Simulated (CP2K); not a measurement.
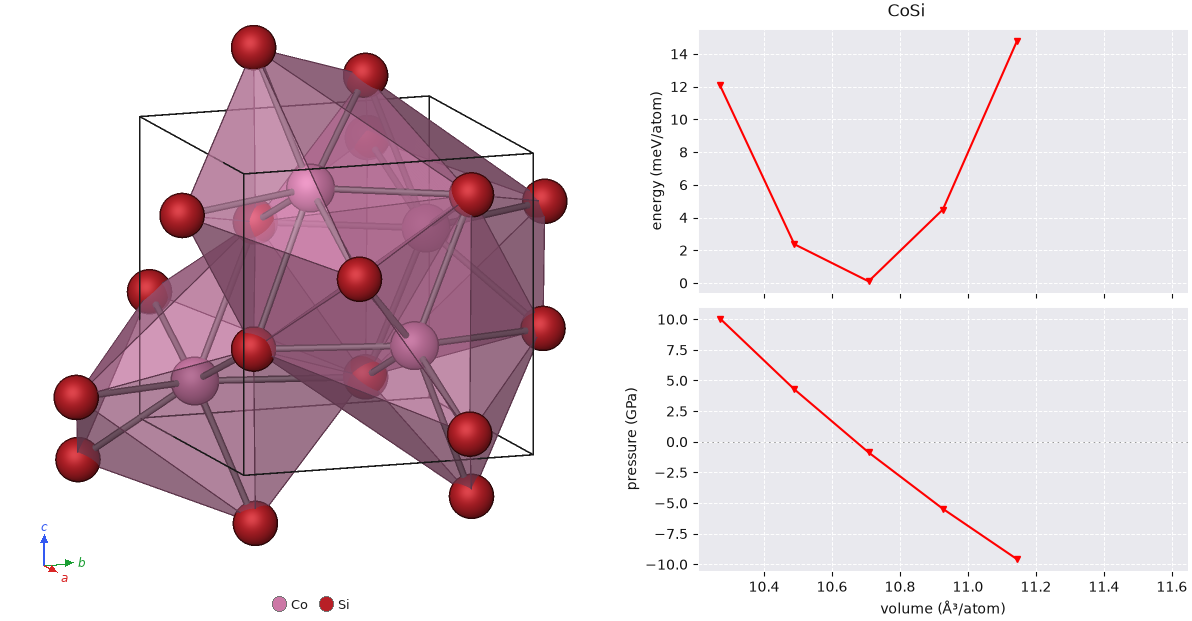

The figure shows the energy and pressure against volume for CoSi, space group P2_13 (No. 198). The conventional cell is drawn beside the plot.

The given structure:
```
Co Si
1.0
     4.43800    0.00000    0.00000
     0.00000    4.43800    0.00000
     0.00000    0.00000    4.43800
Co Si
4 4
Direct
  0.86000 0.64000 0.36000
  0.64000 0.36000 0.86000
  0.36000 0.86000 0.64000
  0.14000 0.14000 0.14000
  0.15700 0.34300 0.65700
  0.34300 0.65700 0.15700
  0.65700 0.15700 0.34300
  0.84300 0.84300 0.84300
```

Calculation (CP2K 2026.2): DFT in Gaussian orbitals with a plane-wave density, collinear spins; energies at scaled volumes of the given cell, shape and fractions fixed, counted from the fit's minimum, third-order Birch-Murnaghan fit. Level: PBEsol, collinear spin.

- k mesh: 6×6×6
- occupations: Fermi–Dirac
- smearing width: 0.05 eV
- potentials: GTH PBE with UZH TZVP basis
- density cutoff: 11560 eV
- program settings: ngrids 4, basis sets Co TZVP-MOLOPT-PBE-GTH-q17, basis sets Si TZVP-MOLOPT-PBE-GTH-q4, cutoff ry 850 Ry, rel cutoff ry 60 Ry

The points at volume 11.36 Å³/atom and 11.58 Å³/atom are left out of the plot. What values does the calculation give there?

```csv
volume (Å³/atom),energy (meV/atom),pressure (GPa)
11.36,30.45,-13.27
11.58,50.82,-16.55
```

Keep in mind: shape and atomic fractions are frozen while scaling, which makes layered, chain and framework solids too stiff.

The PBEsol equation of state behind this (8 atoms in its input) took 6.2 min of wall time on 3 threads of Intel Xeon 6975P-C (Granite Rapids). The host was shared with other jobs.
